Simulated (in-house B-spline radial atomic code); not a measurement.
# Pb¹⁰⁺: ionisation energy by several methods, part 2 of 2

Aim: the ionisation energy of Pb¹⁰⁺ by several methods, each as the difference of two self-consistent energies (Pb¹⁰⁺ and the next ion, [Xe] 4f14 5d3).

Calculated with an in-house B-spline radial atomic code; Dirac-Coulomb, several functionals. Aim: the ionisation energy of Pb¹⁰⁺ by several methods, each as the difference of two self-consistent energies (Pb¹⁰⁺ and the next ion, [Xe] 4f14 5d3). Earlier steps stand in the parts before.

## (4) AM05

Input settings:

```ini
Z = 82
electrons = 72.0
configuration = [Xe] 4f14 5d4
hamiltonian = dirac
method = am05
spin_polarised = False
nucleus = fermi
rms_radius = 5.5012
mass_number = 208
atomic_mass = 207.976652005
speed_of_light = 137.035999084
```

From the record:

```text
{
  "status": "converged",
  "scf [iteration, energy, orbital gradient]": [
    [1, -20870.3737899, 1.13],
    [2, -20876.9613042, 0.642],
    [3, -20883.0701215, 0.0968],
    [4, -20883.1490091, 0.0318],
    [5, -20883.1594729, 0.00831],
    [6, -20883.1601394, 0.00025],
    [7, -20883.1601396, 0.000173],
    [8, -20883.1601399, 7.52e-06],
    [9, -20883.1601399, 2.51e-07]
  ],
  "energy [hartree]": {"total": -20883.1601399, "kinetic": 24281.8394237, "nuclear": -52397.9214771, "coulomb": 7606.01973686, "xc": -373.097823422},
  "breit [hartree]": {"gaunt": 27.69238, "retardation": -2.938488, "frequency_dependence": -0.5562241},
  "qed [hartree]": {"self_energy": 20.96681, "uehling": -4.450857, "wichmann_kroll": 0.2048258},
  "recoil [hartree]": 0.03285581,
  "total_with_corrections [hartree]": -20842.2088304,
  "orbitals [hartree, bohr; first row names the columns]": [
    ["name", "occ", "eps", "<r>"],
    ["1s1/2", 2.0, -3234.8405, 0.016066],
    ["2s1/2", 2.0, -583.37737, 0.066954],
    ["2p1/2", 2.0, -560.84689, 0.054896],
    ["2p3/2", 4.0, -480.48831, 0.06381],
    ["3s1/2", 2.0, -144.73667, 0.17408],
    ["3p1/2", 2.0, -134.49916, 0.16448],
    ["3p3/2", 4.0, -116.56663, 0.18075],
    ["3d3/2", 4.0, -99.612559, 0.15696],
    ["3d5/2", 6.0, -95.791317, 0.16189],
    ["4s1/2", 2.0, -37.502247, 0.38412],
    ["4p1/2", 2.0, -33.060413, 0.3851],
    ["4p3/2", 4.0, -28.654647, 0.41963],
    ["4d3/2", 4.0, -21.384545, 0.42384],
    ["4d5/2", 6.0, -20.560137, 0.43485],
    ["5s1/2", 2.0, -11.205146, 0.83238],
    ["5p1/2", 2.0, -9.6275624, 0.87692],
    ["5p3/2", 4.0, -8.7062305, 0.94956],
    ["4f5/2", 6.0, -11.127413, 0.44689],
    ["4f7/2", 8.0, -10.939983, 0.45291],
    ["5d3/2", 1.6, -6.3578922, 1.082],
    ["5d5/2", 2.4, -6.2176163, 1.1052]
  ],
  "sum_r [bohr^k]": {"-1": 639.0583, "1": 28.95681, "2": 20.33375},
  "ionisation_energy [hartree]": 6.64531725,
  "ionisation_energy_with_corrections [hartree]": 6.64416022
}
```

It took 2.1 s on 1 thread, shared host.

## (5) PBEsol

Settings: those of step 4 with these lines changed.

```diff
@@ -4,3 +4,3 @@
 hamiltonian = dirac
-method = am05
+method = pbesol
 spin_polarised = False
```

From the record:

```text
{
  "status": "converged",
  "scf [iteration, energy, orbital gradient]": [
    [1, -20875.5894027, 1.13],
    [2, -20882.1720484, 0.638],
    [3, -20888.2606466, 0.096],
    [4, -20888.3394952, 0.0315],
    [5, -20888.349783, 0.00815],
    [6, -20888.3504439, 0.000276],
    [7, -20888.3504442, 0.000186],
    [8, -20888.3504447, 7.06e-06],
    [9, -20888.3504447, 2.5e-07]
  ],
  "energy [hartree]": {"total": -20888.3504447, "kinetic": 24291.3641309, "nuclear": -52407.6426311, "coulomb": 7606.25722128, "xc": -378.329165717},
  "breit [hartree]": {"gaunt": 27.705, "retardation": -2.939243, "frequency_dependence": -0.5566433},
  "qed [hartree]": {"self_energy": 20.98422, "uehling": -4.455155, "wichmann_kroll": 0.2049922},
  "recoil [hartree]": 0.0328674,
  "total_with_corrections [hartree]": -20847.3744099,
  "orbitals [hartree, bohr; first row names the columns]": [
    ["name", "occ", "eps", "<r>"],
    ["1s1/2", 2.0, -3236.105, 0.016062],
    ["2s1/2", 2.0, -583.5549, 0.066936],
    ["2p1/2", 2.0, -560.96551, 0.054885],
    ["2p3/2", 4.0, -480.55214, 0.063801],
    ["3s1/2", 2.0, -144.78519, 0.17402],
    ["3p1/2", 2.0, -134.52667, 0.16444],
    ["3p3/2", 4.0, -116.58111, 0.18071],
    ["3d3/2", 4.0, -99.609716, 0.15695],
    ["3d5/2", 6.0, -95.787728, 0.16188],
    ["4s1/2", 2.0, -37.525809, 0.38402],
    ["4p1/2", 2.0, -33.073532, 0.38505],
    ["4p3/2", 4.0, -28.669236, 0.41948],
    ["4d3/2", 4.0, -21.387249, 0.42378],
    ["4d5/2", 6.0, -20.563361, 0.43477],
    ["5s1/2", 2.0, -11.202512, 0.83251],
    ["5p1/2", 2.0, -9.6233345, 0.87721],
    ["5p3/2", 4.0, -8.704855, 0.9497],
    ["4f5/2", 6.0, -11.12263, 0.44692],
    ["4f7/2", 8.0, -10.935327, 0.45293],
    ["5d3/2", 1.6, -6.355486, 1.0827],
    ["5d5/2", 2.4, -6.2157957, 1.106]
  ],
  "sum_r [bohr^k]": {"-1": 639.1769, "1": 28.95943, "2": 20.3424},
  "ionisation_energy [hartree]": 6.64311173,
  "ionisation_energy_with_corrections [hartree]": 6.64195677
}
```

It took 2 s on 1 thread, shared host.

## (6) PBE

Settings: those of step 5 with these lines changed.

```diff
@@ -4,3 +4,3 @@
 hamiltonian = dirac
-method = pbesol
+method = pbe,pbe
 spin_polarised = False
```

From the record:

```text
{
  "status": "converged",
  "scf [iteration, energy, orbital gradient]": [
    [1, -20881.2175525, 1.12],
    [2, -20887.8099312, 0.635],
    [3, -20893.8852283, 0.0948],
    [4, -20893.9636671, 0.0312],
    [5, -20893.973664, 0.00779],
    [6, -20893.9743173, 0.000306],
    [7, -20893.9743177, 0.000197],
    [8, -20893.9743182, 6.47e-06],
    [9, -20893.9743182, 1.59e-07]
  ],
  "energy [hartree]": {"total": -20893.9743182, "kinetic": 24300.3450155, "nuclear": -52417.1431373, "coulomb": 7606.82802556, "xc": -384.004221957},
  "breit [hartree]": {"gaunt": 27.71645, "retardation": -2.939934, "frequency_dependence": -0.5569956},
  "qed [hartree]": {"self_energy": 21.00015, "uehling": -4.45909, "wichmann_kroll": 0.2051434},
  "recoil [hartree]": 0.03287971,
  "total_with_corrections [hartree]": -20852.975713,
  "orbitals [hartree, bohr; first row names the columns]": [
    ["name", "occ", "eps", "<r>"],
    ["1s1/2", 2.0, -3237.2089, 0.016057],
    ["2s1/2", 2.0, -583.73236, 0.06692],
    ["2p1/2", 2.0, -561.07962, 0.054876],
    ["2p3/2", 4.0, -480.62275, 0.063793],
    ["3s1/2", 2.0, -144.83473, 0.17396],
    ["3p1/2", 2.0, -134.55598, 0.1644],
    ["3p3/2", 4.0, -116.59883, 0.18066],
    ["3d3/2", 4.0, -99.616572, 0.15693],
    ["3d5/2", 6.0, -95.793458, 0.16185],
    ["4s1/2", 2.0, -37.551065, 0.38391],
    ["4p1/2", 2.0, -33.088957, 0.38499],
    ["4p3/2", 4.0, -28.685863, 0.41932],
    ["4d3/2", 4.0, -21.39374, 0.42369],
    ["4d5/2", 6.0, -20.570161, 0.43465],
    ["5s1/2", 2.0, -11.200387, 0.8326],
    ["5p1/2", 2.0, -9.6197001, 0.87742],
    ["5p3/2", 4.0, -8.7039096, 0.94977],
    ["4f5/2", 6.0, -11.121011, 0.44688],
    ["4f7/2", 8.0, -10.933767, 0.45289],
    ["5d3/2", 1.6, -6.3536055, 1.0836],
    ["5d5/2", 2.4, -6.2144682, 1.1068]
  ],
  "sum_r [bohr^k]": {"-1": 639.2929, "1": 28.96049, "2": 20.34981},
  "ionisation_energy [hartree]": 6.64141728,
  "ionisation_energy_with_corrections [hartree]": 6.64026839
}
```

Wall time 2 s (1 thread, shared host).

## (7) RPBE

Settings: those of step 6 with these lines changed.

```diff
@@ -4,3 +4,3 @@
 hamiltonian = dirac
-method = pbe,pbe
+method = rpbe,pbe
 spin_polarised = False
```

From the record:

```text
{
  "status": "converged",
  "scf [iteration, energy, orbital gradient]": [
    [1, -20881.8193533, 1.11],
    [2, -20888.439732, 0.633],
    [3, -20894.4914507, 0.0946],
    [4, -20894.5691461, 0.0312],
    [5, -20894.5790087, 0.00768],
    [6, -20894.5796466, 0.000321],
    [7, -20894.579647, 0.000213],
    [8, -20894.5796476, 6.34e-06],
    [9, -20894.5796476, 3.72e-07]
  ],
  "energy [hartree]": {"total": -20894.5796477, "kinetic": 24301.4897286, "nuclear": -52418.3913077, "coulomb": 7606.93933651, "xc": -384.617405041},
  "breit [hartree]": {"gaunt": 27.71688, "retardation": -2.939737, "frequency_dependence": -0.5569827},
  "qed [hartree]": {"self_energy": 21.00441, "uehling": -4.460183, "wichmann_kroll": 0.2051795},
  "recoil [hartree]": 0.03288273,
  "total_with_corrections [hartree]": -20853.5771913,
  "orbitals [hartree, bohr; first row names the columns]": [
    ["name", "occ", "eps", "<r>"],
    ["1s1/2", 2.0, -3237.3099, 0.016057],
    ["2s1/2", 2.0, -583.75204, 0.066917],
    ["2p1/2", 2.0, -561.05824, 0.054877],
    ["2p3/2", 4.0, -480.60706, 0.063794],
    ["3s1/2", 2.0, -144.83971, 0.17395],
    ["3p1/2", 2.0, -134.55037, 0.1644],
    ["3p3/2", 4.0, -116.59386, 0.18066],
    ["3d3/2", 4.0, -99.612188, 0.15692],
    ["3d5/2", 6.0, -95.789191, 0.16185],
    ["4s1/2", 2.0, -37.553429, 0.38389],
    ["4p1/2", 2.0, -33.087636, 0.38499],
    ["4p3/2", 4.0, -28.685589, 0.41929],
    ["4d3/2", 4.0, -21.391979, 0.42368],
    ["4d5/2", 6.0, -20.56853, 0.43463],
    ["5s1/2", 2.0, -11.198607, 0.8327],
    ["5p1/2", 2.0, -9.6175254, 0.87747],
    ["5p3/2", 4.0, -8.7027921, 0.94957],
    ["4f5/2", 6.0, -11.117936, 0.44689],
    ["4f7/2", 8.0, -10.930715, 0.45289],
    ["5d3/2", 1.6, -6.3513333, 1.0832],
    ["5d5/2", 2.4, -6.2121562, 1.1065]
  ],
  "sum_r [bohr^k]": {"-1": 639.3081, "1": 28.95815, "2": 20.34452},
  "ionisation_energy [hartree]": 6.63900286,
  "ionisation_energy_with_corrections [hartree]": 6.63787106
}
```

Wall time 2.1 s (1 thread, shared host).

## (8) All methods side by side

The summary covers parts 1 to 2.

| method | rung | total energy (hartree) | ΔSCF (eV) | with Breit, QED, recoil (eV) | −ε highest (eV) | corrected ΔSCF less tabulated (eV) |
| --- | --- | --- | --- | --- | --- | --- |
| BP86 | GGA | -20896.2797 | 180.82 | 180.79 | 169.20 (5d5/2) | -1.21 |
| BLYP | GGA | -20895.0972 | 180.53 | 180.50 | 168.91 (5d5/2) | -1.50 |
| AM05 | GGA | -20883.1601 | 180.83 | 180.80 | 169.19 (5d5/2) | -1.20 |
| PBEsol | GGA | -20888.3504 | 180.77 | 180.74 | 169.14 (5d5/2) | -1.26 |
| PBE | GGA | -20893.9743 | 180.72 | 180.69 | 169.10 (5d5/2) | -1.31 |
| RPBE | GGA | -20894.5796 | 180.66 | 180.63 | 169.04 (5d5/2) | -1.37 |

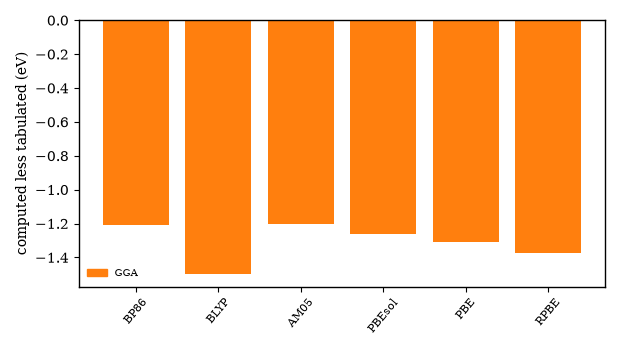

Error of each method against the tabulated value; one colour a rung.

What this shows: Against the tabulated ionisation energy, 182 ± 2.4 eV (tabulated theoretical; NIST Atomic Spectra Database), the best here is AM05 (-1.20 eV) and the worst BLYP (-1.50 eV, or 0.82 %). The table's own uncertainty is as large as these misses, so the order means little. All methods miss on the same side by much the same amount, which points to something that they share. PBE is off by -1.31 eV. Open shells are averaged (over orientations, and over spins where the run is restricted), while tables refer to the lowest levels. For the semilocal functionals minus the highest level recovers only 94 % of their own ΔSCF value, a mark of self-interaction.

Members of this set that are not shown: 8 used exact exchange with fractional occupations of an open shell, which is unsound here.

Cost against accuracy (CPU time on one thread of a shared host; * marks runs that also wrote radial tables):

| method | CPU time | miss (eV) |
| --- | --- | --- |
| PBEsol | 2 s | -1.26 |
| PBE | 2 s | -1.31 |
| AM05* | 2.1 s | -1.20 |
| RPBE | 2.1 s | -1.37 |
| BLYP* | 2.2 s | -1.50 |
| BP86* | 2.2 s | -1.21 |
